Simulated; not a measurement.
# Bands by layer and vacuum level of the (100) face of CsCl-type TiAu (10-atom slab)

Wanted: the bands by layer, the work function or ionisation potential, and valence spectra of the (100) face of CsCl-type TiAu (10-atom slab). Spin–orbit coupling is left out of the bands unless a step names it.

Main program and level: unnamed code; DFT, LDA, plane-wave PAW, default files, scalar-relativistic.

## Step 1: Set-up

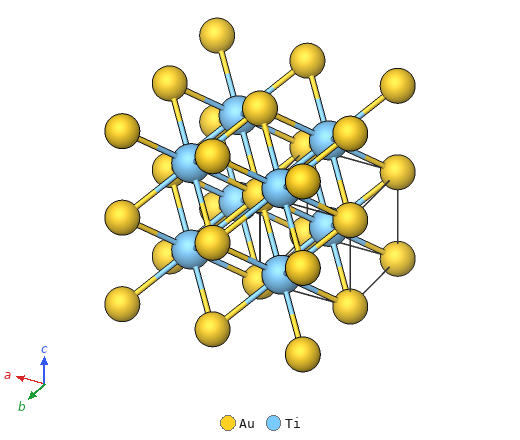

The cell as given, from a free direction (gold yellow, titanium blue). 2×2×2 cells are drawn. Some periodic images of atoms are drawn too.

## Step 2: The crystal that the slab is cut from

The crystal itself, as given and without relaxation, is the reference for what the surface changes.

Contents of input.yaml:

```yaml
crystal:
  lattice:
    - [3.254, 0.0, 0.0]
    - [0.0, 3.254, 0.0]
    - [0.0, 0.0, 3.254]
  atoms:
    - { symbol: Au, position: [0.0, 0.0, 0.0] }
    - { symbol: Ti, position: [0.5, 0.5, 0.5] }
kpoints:
  mp_grid: { grid: [12, 12, 12] }
scf:
  occupations: { method: fermi_dirac, width: 0.05 }
  n_extra_bands: 12
hamiltonian:
  xc: lda
  pseudopotentials: { kind: paw }
output:
  forces: true
  stress: true
  dos:
    projected: true
    de: 0.05
    e_range: [-30, 12]
    nscf_kmesh: { grid: [18, 18, 18] }
```

Run with:

```sh
> dft run input.yaml --threads 4 --pin off --max-ram 14336MiB --backend cpu --events-out ev --progress --plain --runs-dir out
```

Numbers of over 12 decimals in the logs are rounded to 6 here.

Output:

```text
scf.n_extra_bands = 12 over 16 filled bands (N_el = 31.0): the run solves 28 bands
Engine: dft, aarch64-unknown-linux-gnu
Pseudopotentials: kind: paw
Pseudopotential: Au, paw, valence charge 19, recommended cutoff 420 eV (normal), Au.paw
Pseudopotential: Ti, paw, valence charge 12, recommended cutoff 420 eV (normal), Ti.paw
Functional definition: SPW92
  exchange = slater_x
  correlation = pw_c
Crystal: 2 atoms, lattice volume = 34.455 Å³
Basis set: ecut = 420 eV, 691 PW (Γ)
Bands: 28, of which v1, the nominal top of the filled ones, is band 16 counted from 1 (15 counted from 0)
Symmetry: 48 space group operations
Space group: Pm-3m (ITA 221), of the structure as read, at distance tolerance 3.3e-5 Å
k-points: 84 of 1728
Non-local potential: Au, projectors of the file, l = 0: 3, l = 1: 2, l = 2: 2, l = 3: 1
Non-local potential: Ti, projectors of the file, l = 0: 3, l = 1: 2, l = 2: 3, l = 3: 1
PAW form: soft (Blöchl's): semilocal exchange-correlation on the pseudo side does not see the compensation charge
PAW frozen core: Au, regenerated for the run's functional, and the local potential with it (the file was generated under x = pbe(κ = 0.804, μ = 0.219515), c = pbe(β = 0.066725))
PAW frozen core: Ti, regenerated for the run's functional, and the local potential with it (the file was generated under x = pbe(κ = 0.804, μ = 0.219515), c = pbe(β = 0.066725))
PAW one-centre angular grid: Au, 590 points (default); XC on 64 Gauss nodes
PAW one-centre angular grid: Ti, 590 points (default); XC on 64 Gauss nodes
Initial density: superposition of atomic densities (neutral atoms: chi_scale 0, normalization atom), corrected by the library's trained network
Initial wavefunctions: pseudopotential atomic-orbital guess
Functional: x = slater, c = lda
SCF iter   1: F=—  HF=-15315.920276 eV  |F-HF|=—  |Δ(HF+E_count)|=         —  Δρ=7.06e-3  dr2=7.20e-3  ethr=1.77e-3  ⟨swp⟩=5.0  Hψ=9520  notcnv=0  defer=58
preconditioner: auto → none  [metal: Δε(μ)=0.018 eV  Ē_g=13.390 eV  σ=0.050 eV  W_gap=0.09  n_scr=6 (ndim 8)  ℏωp=24.5 eV  f_vac=0.000  D(μ)=3.90/eV (n_scr^D=56)  sad-step TF]
SCF iter   2: F=—  HF=-15315.919757 eV  |F-HF|=—  |Δ(HF+E_count)|=   5.19e-4  Δρ=3.91e-3  dr2=2.64e-3  ethr=2.32e-5  ⟨swp⟩=2.0  Hψ=3322  notcnv=0  defer=186
SCF iter   3: F=—  HF=-15315.919281 eV  |F-HF|=—  |Δ(HF+E_count)|=   4.76e-4  Δρ=2.58e-4  dr2=2.54e-5  ethr=8.52e-6  ⟨swp⟩=2.3  Hψ=2913  notcnv=0  defer=186
SCF iter   4: F=—  HF=-15315.919276 eV  |F-HF|=—  |Δ(HF+E_count)|=   5.26e-6  Δρ=8.18e-5  dr2=2.42e-6  ethr=8.21e-8  ⟨swp⟩=2.7  Hψ=3279  notcnv=0  defer=186
iter 5 did not close the SCF: its close was put off for the readings that it lacked (scf_convergence_deferred on its scf_iter line)
SCF iter   5: F=-15315.919276 eV  HF=-15315.919276 eV  |F-HF|=2.31e-8  |Δ(HF+E_count)|=   5.08e-7  Δρ=1.17e-5  dr2=4.65e-8  ethr=7.81e-9  ⟨swp⟩=2.1  Hψ=2606  notcnv=0  defer=186
SCF iter   6: F=-15315.919276 eV  HF=-15315.919276 eV  |F-HF|=1.60e-10  |Δ(HF+E_count)|=   4.04e-9  Δρ=1.65e-6  dr2=2.62e-10  ethr=1.50e-10  ⟨swp⟩=6.4  Hψ=9972  notcnv=0
SCF 1 converged in 6 iterations: F = -15315.919276 eV  dr2 = 2.62e-10
  greatest PAW one-centre occupation: 1.003 electrons in one spin orbital (limit 2), on the Au atom at site 0 (counted from 0), in its partial waves of l = 0
NSCF: frozen V_eff on 220 k-points
SCF converged after 6 iterations
Free energy (F): -15315.919276 eV
Harris-Foulkes:  -15315.919276 eV  (|F-HF|=1.60e-10)
Internal energy: -15315.887694 eV  (E = F + TS)
E sigma→0 (E₀):  -15315.903485 eV
Entropy (-TS):   -0.031581 eV (-15.791 meV/atom)
Fermi energy:    17.012287 eV
--- Per-component energies (eV) ---
  E_band       = -408.214939
  E_kinetic    = 875.007330
  E_local      = -2676.007892  (includes V_loc(G=0)·N_el)
  E_nonlocal   = 89.807495
  E_hartree    = 1118.154789
  E_xc         = -324.034289
  E_vxc        = -397.511955  (∫ρ·V_xc dr)
  E_paw        = -10420.251859  (= ΣΔE_a)
  E_vpaw       = -535.821177  (= ΣTr[D̂ρ^β])
  E_aug_tail   = 0.001404  (compensation charges beyond the density's cutoff)
  E_ewald      = -3979.413339
  E_core_change = 0.848668  (= ΣΔE_core)
  E_smearing   = -0.031581  (= −TS)
  E_closure    = -0.000000  (closes the sum)
  Σ components = -15315.919276   (vs F -15315.919276, Δ=0.00e0)
--- Forces (eV/Å), atoms counted from 1 ---
  atom   1  Au    -0.00000000     0.00000000     0.00000000
  atom   2  Ti     0.00000000    -0.00000000     0.00000000
  max |Σ_I F_I| component: 6.46e-29 eV/Å
--- Stress (GPa, compression-positive) ---
       -9.160125       0.000000       0.000000
       -0.000000      -9.160125      -0.000000
        0.000000       0.000000      -9.160125
  P = ⅓ Tr σ = -9.1601 GPa (-91.601 kbar)
--- Band table (eV; the first three rows and the last of 84) ---
  k-point 0: bands = [... 12 lower, 12.6540, 12.6540, 17.2646, 17.2646, 18.9244, 18.9244, 18.9244, 23.6955, ... 8 higher]
  k-point 1: bands = [... 12 lower, 12.6273, 12.6723, 17.1993, 17.2816, 18.7485, 18.7485, 18.8901, 23.0619, ... 8 higher]
  k-point 2: bands = [... 12 lower, 12.5551, 12.7231, 17.0178, 17.2865, 18.3444, 18.3444, 18.7957, 21.7356, ... 8 higher]
  k-point 83: bands = [... 12 lower, 13.7362, 15.0897, 15.0897, 15.0897, 19.1679, 19.1679, 19.2359, 24.5319, ... 8 higher]
```

Wall time 3.1 s (4 threads of Arm Neoverse V1, shared host); peak memory 0.37 GiB; 11 s of CPU time.

In the SCF lines HF is the Harris–Foulkes energy and dr2 the Hartree energy of the density residual, in eV; the loop may stop once dr2 is under the threshold and the program's other checks hold. Hψ counts applications of the Hamiltonian.

Numbers from this step:

- free energy: -15315.9193 eV
- energy at zero smearing: -15315.9035 eV
- smearing term TS: 0.03158 eV
- Fermi energy: 17.01 eV
- symmetry operations: 48
- pressure: -9.160 GPa
- zero of energy: Fermi level
- share of occupied states in no projected shell: 0.0279 of the occupied states in the window
- DOS at the Fermi level: 4.133 states/eV/cell

Maxima picked by a test of local sharpness, so broad peaks and shoulders can be missing; peaks within 0.45 eV of a curve's cut are left out. Valence peaks, by row:

| photon energy (eV) | binding energy (eV) | height (% of the maximum within 13 eV) | main shell | its share (%) |
| --- | --- | --- | --- | --- |
| 21.2 | 5.05 | 100 | Au 5d | 93.37 |
| 21.2 | 2.7 | 12.61 | Au 5d | 71.32 |
| 21.2 | 0.2 | 37.64 | Ti 3d | 87.14 |
| 60 | 5.05 | 100 | Au 5d | 92.67 |
| 60 | 2.65 | 12.86 | Au 5d | 68.57 |
| 60 | 0.2 | 41.28 | Ti 3d | 88.7 |
| 600 | 5.05 | 100 | Au 5d | 97.01 |
| 600 | 0.2 | 17.26 | Ti 3d | 68.96 |
| 1487 | 5.05 | 100 | Au 5d | 99.22 |
| 1487 | 0.2 | 6.814 | Au 5d | 71.6 |
| 5950 | 5.05 | 100 | Au 5d | 99.04 |

Recipe: projected DOS times atomic cross section and asymmetry factor (unpolarised light, 54.7° from the beam), occupied states only, Fermi edge at 300 K, a Lorentzian width of 0.05 eV growing by 0.05 eV per eV of binding energy, and a resolution of 0.3 eV. Curves are cut 10 eV under the photon energy, above any shell that the free atom's threshold puts out of reach, or at the lower edge of the window: 10.2 eV at 21.2 eV, 10.2 eV at 60 eV, 10.2 eV at 600 eV, 10.2 eV at 1486.7 eV and 10.2 eV at 5950 eV. Matrix elements of the solid and inelastic losses aren't modelled, nor non-dipole terms, which matter above 3 keV.

How the area divides among the shells (%):

| shell | 21.2 eV | 60 eV | 600 eV | 1486.7 eV | 5950 eV |
| --- | --- | --- | --- | --- | --- |
| Au 6s | 0.3 | 0.1 | 1.4 | 1.3 | 3.2 |
| Au 5d | 78.9 | 77.1 | 88.9 | 96.5 | 95.6 |
| Ti 3d | 20.5 | 22.5 | 8.1 | 1.1 | 0.1 |

At this lattice the functional leaves a pressure of -9.2 GPa, which narrows the bands against the functional's own equilibrium. At the Fermi level the DOS is 4.13 states/eV a cell, and on the broadened curves Ti 3d holds 82 % of the total there.

(Part 1 of 4 ends here.)

[Logs are printed without paths, hosts, clocks, repeated set-up lines and the standing remarks that a program may print on its own settings, such as how far it seeks lower states.]

[Hosts, paths, dates, database ids (printed as entryN), source tags and the programs' standing remarks are cut or masked in the printed files.]

[Maps of the electrostatic potential energy from the program leave out the sawtooth potential of an applied field or a dipole correction, so their vacuum need not be flat; work functions include it.]
